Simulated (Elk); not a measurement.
# Real and imaginary parts of ε for AlAs

AlAs, cubic, space group F4̄3m (No. 216), a = 5.661 Å. The response was computed with PBEsol and spin–orbit coupling in Elk, from independent transitions between the bands, on a mesh of 14 × 14 × 14 k-points, with Lorentzian lines of 0.20 eV full width, widened afterwards by a Gaussian of 0.41 eV to dampen the ripples of the k-mesh.

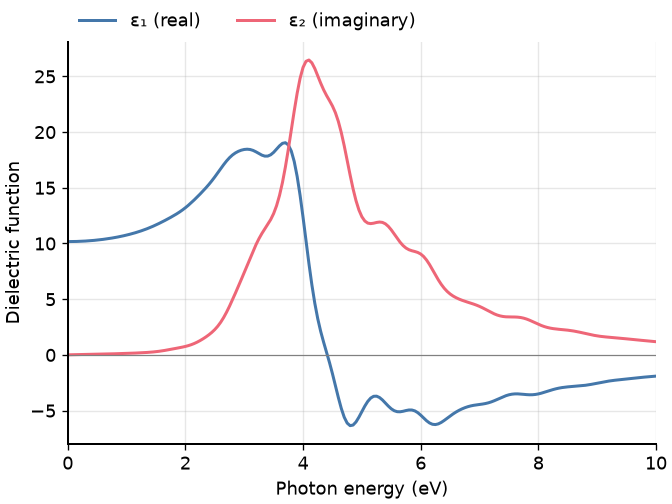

## Read from the plot

1. What refractive index does the plot give for light well below the gap?
2. At which photon energy is ε₂ largest?

## Answers

1. √10.15 = 3.19.
2. At 4.1 eV.

Small bumps, above all near the onset, can be left over from the k-mesh. Excitons are missing, so measured absorption is stronger near its onset. Local fields are left out too. The smallest gap of all, 1.24 eV on the mesh, is indirect; the weak absorption that sets in there needs phonons and is missing here. PBEsol as a rule gives too small gaps, so direct absorption probably starts at a higher energy in the real crystal.

Wall times in the study that this comes from, which may hold more runs than are used here (Elk, PBEsol, LAPW, spin-orbit, AlAs, 2 atoms, k-mesh 14×14×14), all on 4 threads of Intel Xeon at 2.50GHz (Skylake/Cascade Lake), shared host:

| run | wall time |
| --- | --- |
| SCF | 15 min |
| independent-particle spectrum | 27 s |

Each time is that of one step. Some steps read the files of earlier runs, which need not all be listed here.
